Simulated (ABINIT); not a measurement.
# BN (R3m): changed settings of a GW run in ABINIT, part 2 of 2

What do changed inputs do to GW on BN (R3m)?

ABINIT 10.8.3.22 (patched build); LDA and many-body steps on it, plane waves. Known limits of the many-body steps: not at the basis limit; coarse k mesh.

So far. Step 2 (Screening, 4×4×4 mesh, 12 bands, screening to 87.1 eV): Local fields lower ε∞ by 6 %. On a Γ-centred mesh this coarse the value itself is usually too large, while a short band sum pulls it down. Step 3 (Base): The gap on the mesh goes from 4.68 eV to 6.54 eV, a correction of +1.86 eV.

## Step 6: Scissors in G

Level of this step: G0W0 on LDA, plane waves, norm-conserving pseudopotentials (ABINIT).

File run.abi:

```
acell 3*1.0 Angstrom
rprim 
  1.251121783212 0.722335498301 3.372934403305
  -1.251121783212 0.722335498301 3.372934403305
  0.000000000000 -1.444670996678 3.372934403289
ntypat 2
znucl 5 7
natom 2
typat 1 2
xred 
  0.999671200000 0.999671200000 0.999671200000
  0.332761800000 0.332761800000 0.332761800000
pp_dirpath "pseudos"
pseudos "B.upf, N.upf"
ecut 36
ngkpt 4 4 4
nshiftk 1
shiftk 0 0 0
kptopt 1
chksymbreak 0
istwfk *1
occopt 1
irdwfk 1
optdriver 4
nband 12
gwcalctyp 0
ecutsigx 36
symsigma 1
nkptgw 3
kptgw 
  -0.2500000000 0.2500000000 0.0000000000
  0.5000000000 0.5000000000 0.0000000000
  0.0000000000 0.0000000000 0.0000000000
bdgw 
  3 6
  3 6
  3 7
ecuteps 3.2
irdscr 1
ppmodel 1
mbpt_sciss 0.5 eV
indata_prefix "in"
outdata_prefix "out"
tmpdata_prefix "tmp"
```

The run is started by

```console
$ abinit run.abi > log
```

The log of the run:

```text
.Version 10.8.3.22 of ABINIT. v10.8.2 released Aug 2026.

 Symmetries : space group R3 m (#160); Bravais hR (rhombohedral)
[... echo of the input left out ...]
== DATASET  1 ==================================================================
-   mpi_nproc: 1, omp_nthreads: -1 (-1 if OMP is not activated)

--- !DatasetInfo
iteration_state: {dtset: 1, }
dimensions: {natom: 2, nkpt: 13, mband: 12, nsppol: 1, nspinor: 1, nspden: 1, mpw: 1285, }
cutoff_energies: {ecut:  36.0, pawecutdg:  -1.0, }
electrons: {nelect:   8.00000000E+00, charge:   0.00000000E+00, occopt:   1.00000000E+00, tsmear:   1.00000000E-02, }

 SIGMA: Calculation of the GW corrections

 Based on a program developped by R.W. Godby, V. Olevano, G. Onida, and L. Reining.
 Incorporated in ABINIT by V. Olevano, G.-M. Rignanese, and M. Torrent.
.Using double precision arithmetic ; gwpc =  8

[... cell and pseudopotentials left out ...]
--------------------------------------------------------------------------------

 ==== K-mesh for the wavefunctions ====
 Number of points in the irreducible wedge :    13
[... list of points left out ...]
 Together with  6 symmetry operations and time-reversal symmetry
 yields    64 points in the full Brillouin Zone.

 ==== Q-mesh for screening function ====
 Number of points in the irreducible wedge :    13
[... list of points left out ...]
 Together with  6 symmetry operations and time-reversal symmetry
 yields    64 points in the full Brillouin Zone.

 vcoul_init : cutoff-mode = AUXILIARY_FUNCTION
 q-points for optical limit:   1
     1)      0.000010    0.000020    0.000030
 setmesh: FFT mesh size selected  =    40x   40x   40
          total number of points  =        64000

 Number of electrons calculated from density =    8.0000; Expected =    8.0000
[...]
number of plane-waves for wavefunctions          1259
 number of bands                                    12
 number of q-points in IBZ                          13
 number of frequencies                               2
 number of real frequencies                          1
 number of imag frequencies                          1

 matrix elements of self-energy operator (all in [eV])

 Perturbative Calculation

--- !SelfEnergy_ee
iteration_state: {dtset: 1, }
kpoint     : [  -0.250,    0.250,    0.000, ]
spin       : 1
KS_gap     :    6.314
QP_gap     :    8.526
Delta_QP_KS:    2.212
data: !SigmaeeData |
     Band     E0 <VxcDFT>   SigX SigC(E0)      Z dSigC/dE  Sig(E)    E-E0       E
        3  -3.405 -16.396 -22.369   4.909   0.789  -0.267 -17.235  -0.839  -4.244
        4   1.848 -16.057 -19.536   3.320   0.810  -0.234 -16.186  -0.129   1.719
        5   8.161 -11.896  -6.017  -3.470   0.830  -0.205  -9.813   2.083  10.245
[...]
--- !SelfEnergy_ee
iteration_state: {dtset: 1, }
kpoint     : [   0.500,    0.500,    0.000, ]
spin       : 1
KS_gap     :    5.326
QP_gap     :    7.417
Delta_QP_KS:    2.091
data: !SigmaeeData |
     Band     E0 <VxcDFT>   SigX SigC(E0)      Z dSigC/dE  Sig(E)    E-E0       E
[...]
--- !SelfEnergy_ee
iteration_state: {dtset: 1, }
kpoint     : [   0.000,    0.000,    0.000, ]
spin       : 1
KS_gap     :    6.183
QP_gap     :    7.731
Delta_QP_KS:    1.548
data: !SigmaeeData |
     Band     E0 <VxcDFT>   SigX SigC(E0)      Z dSigC/dE  Sig(E)    E-E0       E
[...]
6  14.067 -14.384  -7.315  -3.496   0.840  -0.190 -11.302   3.082  17.149
        7  14.067 -14.384  -7.315  -3.496   0.840  -0.190 -11.302   3.082  17.149

== END DATASET(S) ==============================================================
================================================================================

 -outvars: echo values of variables after computation  --------
           etotal      0.0000000000E+00
            nband          12
             nkpt          13
          spgroup         160
 [... the other variables as echoed above ...]

 Calculation completed.
```

Elapsed: 3 s, on 1 MPI rank of Intel Xeon Platinum 8375C at 2.90GHz (Ice Lake), shared host; peak memory 0.14 GiB.

Numbers from this step:

```yaml
g0w0_gap_on_the_points_computed: 6.591 eV
starting_gap_on_the_mesh: 4.679 eV
k_of_the_valence_top: -0.25, 0.25, 0
k_of_the_conduction_bottom: 0.5, 0.5, 0
z_at_the_valence_top: 0.81
z_at_the_conduction_bottom: 0.842
least_direct_g0w0_gap_on_the_computed_points: 7.416 eV
```

## Step 7: No symmetry in the self-energy

run.abi, as its differences from that of step 6:

```diff
@@ -27,3 +27,3 @@
 ecutsigx 36
-symsigma 1
+symsigma 0
 nkptgw 3
@@ -40,3 +40,2 @@
 ppmodel 1
-mbpt_sciss 0.5 eV
 indata_prefix "in"
```

The run is started by

```console
$ abinit run.abi > log
```

The log of the run:

```text
.Version 10.8.3.22 of ABINIT. v10.8.2 released Aug 2026.

 Symmetries : space group R3 m (#160); Bravais hR (rhombohedral)
[... echo of the input left out ...]
== DATASET  1 ==================================================================
-   mpi_nproc: 1, omp_nthreads: -1 (-1 if OMP is not activated)

--- !DatasetInfo
iteration_state: {dtset: 1, }
dimensions: {natom: 2, nkpt: 13, mband: 12, nsppol: 1, nspinor: 1, nspden: 1, mpw: 1285, }
cutoff_energies: {ecut:  36.0, pawecutdg:  -1.0, }
[...]
Band     E0 <VxcDFT>   SigX SigC(E0)      Z dSigC/dE  Sig(E)    E-E0       E
[...]
6  14.067 -14.384  -7.315  -3.488   0.840  -0.191 -11.376   3.008  17.075
        7  14.067 -14.384  -7.315  -3.487   0.840  -0.191 -11.375   3.009  17.076

== END DATASET(S) ==============================================================
================================================================================

 -outvars: echo values of variables after computation  --------
           etotal      0.0000000000E+00
            nband          12
             nkpt          13
          spgroup         160
 [... the other variables as echoed above ...]

 Calculation completed.
```

The job ended after 5.8 s (1 MPI rank; peak memory 0.14 GiB).

Numbers from this step:

```
G0W0 gap on the points computed              : 6.544 eV
starting gap on the mesh                     : 4.679 eV
k of the valence top                         : -0.25, 0.25, 0
k of the conduction bottom                   : 0.5, 0.5, 0
least direct G0W0 gap on the computed points : 7.368 eV
```

Against G0W0 in ABINIT (4×4×4 mesh, 12 bands, screening to 87.1 eV, Godby-Needs plasmon pole), the gap moves by +0.004 eV.

## Step 8: Screening cutoff above the file's

run.abi, as its differences from that of step 7:

```diff
@@ -27,3 +27,3 @@
 ecutsigx 36
-symsigma 0
+symsigma 1
 nkptgw 3
@@ -37,3 +37,3 @@
   3 7
-ecuteps 3.2
+ecuteps 12.8
 irdscr 1
```

The run is started by

```console
$ abinit run.abi > log
```

The log of the run:

```text
.Version 10.8.3.22 of ABINIT. v10.8.2 released Aug 2026.

 Symmetries : space group R3 m (#160); Bravais hR (rhombohedral)
[... echo of the input left out ...]
== DATASET  1 ==================================================================
-   mpi_nproc: 1, omp_nthreads: -1 (-1 if OMP is not activated)

--- !DatasetInfo
iteration_state: {dtset: 1, }
dimensions: {natom: 2, nkpt: 13, mband: 12, nsppol: 1, nspinor: 1, nspden: 1, mpw: 1285, }
cutoff_energies: {ecut:  36.0, pawecutdg:  -1.0, }
electrons: {nelect:   8.00000000E+00, charge:   0.00000000E+00, occopt:   1.00000000E+00, tsmear:   1.00000000E-02, }

 SIGMA: Calculation of the GW corrections

 Based on a program developped by R.W. Godby, V. Olevano, G. Onida, and L. Reining.
 Incorporated in ABINIT by V. Olevano, G.-M. Rignanese, and M. Torrent.
.Using double precision arithmetic ; gwpc =  8

[... cell and pseudopotentials left out ...]
--------------------------------------------------------------------------------

 ==== K-mesh for the wavefunctions ====
 Number of points in the irreducible wedge :    13
[... list of points left out ...]
 Together with  6 symmetry operations and time-reversal symmetry
 yields    64 points in the full Brillouin Zone.

 ==== Q-mesh for screening function ====
 Number of points in the irreducible wedge :    13
[... list of points left out ...]
 Together with  6 symmetry operations and time-reversal symmetry
 yields    64 points in the full Brillouin Zone.

 vcoul_init : cutoff-mode = AUXILIARY_FUNCTION
 q-points for optical limit:   1
     1)      0.000010    0.000020    0.000030
 setmesh: FFT mesh size selected  =    40x   40x   40
          total number of points  =        64000

 Number of electrons calculated from density =    8.0000; Expected =    8.0000
[...]
number of plane-waves for wavefunctions          1259
 number of bands                                    12
 number of q-points in IBZ                          13
 number of frequencies                               2
 number of real frequencies                          1
 number of imag frequencies                          1

 matrix elements of self-energy operator (all in [eV])

 Perturbative Calculation

--- !SelfEnergy_ee
iteration_state: {dtset: 1, }
kpoint     : [  -0.250,    0.250,    0.000, ]
spin       : 1
KS_gap     :    6.314
QP_gap     :    8.467
Delta_QP_KS:    2.154
data: !SigmaeeData |
     Band     E0 <VxcDFT>   SigX SigC(E0)      Z dSigC/dE  Sig(E)    E-E0       E
        3  -3.405 -16.396 -22.369   4.899   0.789  -0.268 -17.243  -0.847  -4.252
        4   1.848 -16.057 -19.536   3.299   0.809  -0.236 -16.203  -0.145   1.702
        5   8.161 -11.896  -6.017  -3.457   0.829  -0.206  -9.888   2.008  10.169
[...]
--- !SelfEnergy_ee
iteration_state: {dtset: 1, }
kpoint     : [   0.500,    0.500,    0.000, ]
spin       : 1
KS_gap     :    5.326
QP_gap     :    7.364
Delta_QP_KS:    2.038
data: !SigmaeeData |
     Band     E0 <VxcDFT>   SigX SigC(E0)      Z dSigC/dE  Sig(E)    E-E0       E
[...]
--- !SelfEnergy_ee
iteration_state: {dtset: 1, }
kpoint     : [   0.000,    0.000,    0.000, ]
spin       : 1
KS_gap     :    6.183
QP_gap     :    7.675
Delta_QP_KS:    1.492
data: !SigmaeeData |
     Band     E0 <VxcDFT>   SigX SigC(E0)      Z dSigC/dE  Sig(E)    E-E0       E
[...]
6  14.067 -14.384  -7.315  -3.487   0.840  -0.191 -11.376   3.009  17.075
        7  14.067 -14.384  -7.315  -3.487   0.840  -0.191 -11.376   3.009  17.075

== END DATASET(S) ==============================================================
================================================================================

 -outvars: echo values of variables after computation  --------
           etotal      0.0000000000E+00
            nband          12
             nkpt          13
          spgroup         160
 [... the other variables as echoed above ...]

 Calculation completed.
```

It took 3 s on 1 MPI rank; peak memory 0.14 GiB.

The run ended normally, though the input holds a fault or crude settings.

The fault put into this input: screening cutoff above the file's. It printed a gap of 6.54 eV, the value of the sound run: the program fell back on what its files hold, so an unchanged gap is no proof of convergence.

## Step 9: Exchange cutoff of one hartree

run.abi, as its differences from that of step 8:

```diff
@@ -26,3 +26,3 @@
 gwcalctyp 0
-ecutsigx 36
+ecutsigx 1
 symsigma 1
@@ -37,3 +37,3 @@
   3 7
-ecuteps 12.8
+ecuteps 3.2
 irdscr 1
```

The run is started by

```console
$ abinit run.abi > log
```

The log of the run:

```text
.Version 10.8.3.22 of ABINIT. v10.8.2 released Aug 2026.

 Symmetries : space group R3 m (#160); Bravais hR (rhombohedral)
[... echo of the input left out ...]
== DATASET  1 ==================================================================
-   mpi_nproc: 1, omp_nthreads: -1 (-1 if OMP is not activated)

--- !DatasetInfo
iteration_state: {dtset: 1, }
dimensions: {natom: 2, nkpt: 13, mband: 12, nsppol: 1, nspinor: 1, nspden: 1, mpw: 1285, }
cutoff_energies: {ecut:  36.0, pawecutdg:  -1.0, }
electrons: {nelect:   8.00000000E+00, charge:   0.00000000E+00, occopt:   1.00000000E+00, tsmear:   1.00000000E-02, }

 SIGMA: Calculation of the GW corrections

 Based on a program developped by R.W. Godby, V. Olevano, G. Onida, and L. Reining.
 Incorporated in ABINIT by V. Olevano, G.-M. Rignanese, and M. Torrent.
.Using double precision arithmetic ; gwpc =  8

[... cell and pseudopotentials left out ...]
--------------------------------------------------------------------------------

 ==== K-mesh for the wavefunctions ====
 Number of points in the irreducible wedge :    13
[... list of points left out ...]
 Together with  6 symmetry operations and time-reversal symmetry
 yields    64 points in the full Brillouin Zone.

 ==== Q-mesh for screening function ====
 Number of points in the irreducible wedge :    13
[... list of points left out ...]
 Together with  6 symmetry operations and time-reversal symmetry
 yields    64 points in the full Brillouin Zone.

 vcoul_init : cutoff-mode = AUXILIARY_FUNCTION
 q-points for optical limit:   1
     1)      0.000010    0.000020    0.000030
 setmesh: FFT mesh size selected  =    24x   24x   24
          total number of points  =        13824

 Number of electrons calculated from density =    8.0000; Expected =    8.0000
[...]
number of plane-waves for wavefunctions          1259
 number of bands                                    12
 number of q-points in IBZ                          13
 number of frequencies                               2
 number of real frequencies                          1
 number of imag frequencies                          1

 matrix elements of self-energy operator (all in [eV])

 Perturbative Calculation

--- !SelfEnergy_ee
iteration_state: {dtset: 1, }
kpoint     : [  -0.250,    0.250,    0.000, ]
spin       : 1
KS_gap     :    6.314
QP_gap     :    5.921
Delta_QP_KS:   -0.392
data: !SigmaeeData |
     Band     E0 <VxcDFT>   SigX SigC(E0)      Z dSigC/dE  Sig(E)    E-E0       E
        3  -3.405 -16.396 -14.100   4.050   0.834  -0.199 -11.104   5.291   1.886
        4   1.848 -16.057 -12.129   2.822   0.855  -0.170 -10.288   5.769   7.617
        5   8.161 -11.896  -2.635  -3.009   0.860  -0.163  -6.519   5.377  13.538
[...]
--- !SelfEnergy_ee
iteration_state: {dtset: 1, }
kpoint     : [   0.500,    0.500,    0.000, ]
spin       : 1
KS_gap     :    5.326
QP_gap     :    4.869
Delta_QP_KS:   -0.457
data: !SigmaeeData |
     Band     E0 <VxcDFT>   SigX SigC(E0)      Z dSigC/dE  Sig(E)    E-E0       E
[...]
--- !SelfEnergy_ee
iteration_state: {dtset: 1, }
kpoint     : [   0.000,    0.000,    0.000, ]
spin       : 1
KS_gap     :    6.183
QP_gap     :    2.421
Delta_QP_KS:   -3.762
data: !SigmaeeData |
     Band     E0 <VxcDFT>   SigX SigC(E0)      Z dSigC/dE  Sig(E)    E-E0       E
[...]
6  14.067 -14.384  -2.041  -3.274   0.862  -0.161  -6.570   7.814  21.881
        7  14.067 -14.384  -2.041  -3.274   0.862  -0.161  -6.570   7.814  21.881

== END DATASET(S) ==============================================================
================================================================================

 -outvars: echo values of variables after computation  --------
           etotal      0.0000000000E+00
            nband          12
             nkpt          13
          spgroup         160
 [... the other variables as echoed above ...]

 Calculation completed.
```

It took 2 s on 1 MPI rank; peak memory 0.11 GiB.

The run ended normally, though the input holds a fault or crude settings.

The fault put into this input: exchange cutoff of one hartree. It printed a gap of 2.42 eV, an artefact of the input.

## Step 10: The runs together

Times are wall times on 1 MPI rank of Intel Xeon Platinum 8375C at 2.90GHz (Ice Lake), shared host, good to a factor of about two. A run's time includes the screening step that it read.

```
                                 run   mesh  bands  screening cutoff (eV)  DFT gap (eV)  gap on the mesh (eV)  direct (eV)  ε∞ used   time
                                base  4×4×4     12                   87.1         4.679                 6.540        7.363     3.87  6.4 s
                     exchange cutoff  4×4×4     12                   87.1         4.679                 6.143        7.036     3.87  5.4 s
smaller part of the screening matrix  4×4×4     12                   21.8         4.679                 7.231        8.041     3.87  6.3 s
                       scissors in G  4×4×4     12                   87.1         4.679                 6.591        7.416     3.87  6.4 s
      no symmetry in the self-energy  4×4×4     12                   87.1         4.679                 6.544        7.368     3.87  9.2 s
```

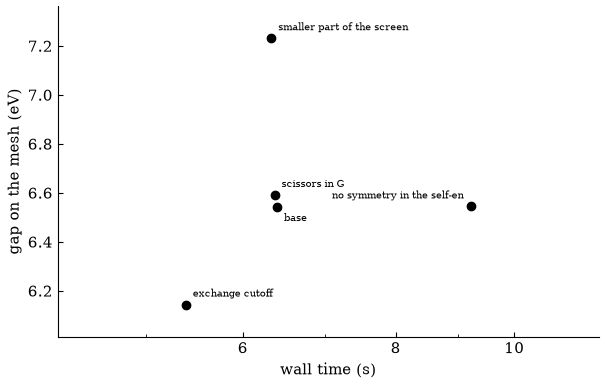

Result against wall time.

## Step 11: Summary of results

- base: 6.540 eV
- exchange cutoff: 6.143 eV
- smaller part of the screening matrix: 7.231 eV
- scissors in G: 6.591 eV
- no symmetry in the self-energy: 6.544 eV
- known limits: not at the basis limit; coarse k mesh

Exchange cutoff: −0.397 eV against base (keys changed: ecutsigx). Smaller part of the screening matrix: +0.691 eV against base (keys changed: ecuteps). Scissors in G: +0.051 eV against base (keys changed: mbpt_sciss). No symmetry in the self-energy: +0.004 eV against base (keys changed: symsigma). Bands and cutoff are finite, so the gap is not at the basis limit. The miss can reach some tenths of an eV and take either sign; the mesh is an error of its own. In the G0W0 runs levels were corrected at 3 k points alone, so a gap called «on the mesh» is the least over those, and an edge elsewhere would be missed. The 4×4×4 mesh is coarse for this cell, which bears on the long-range parts of exchange and screening.

[Paths, hosts, dates, memory and timing lines, banners, echoed tables and standing remarks are left out of the program output.]

[Logs are printed without paths, hosts, clocks, repeated set-up lines and the standing remarks that a program may print on its own settings, such as how far it seeks lower states.]

[Runs of the session that timed out or met a known fault of the program may be left out.]

[Hosts, paths, dates, database ids (printed as entryN), source tags and the programs' standing remarks are cut or masked in the printed files.]

[G0W0 gaps are taken among the corrected bands and points alone; a level outside them can change the order at an edge.]

[Where the unnamed code stands beside ABINIT at settings called matched, ABINIT's density can come from a denser mesh and the files from another edition; pairs whose starting gaps differed by over 0.03 eV were left out, so agreement reads better than it is.]
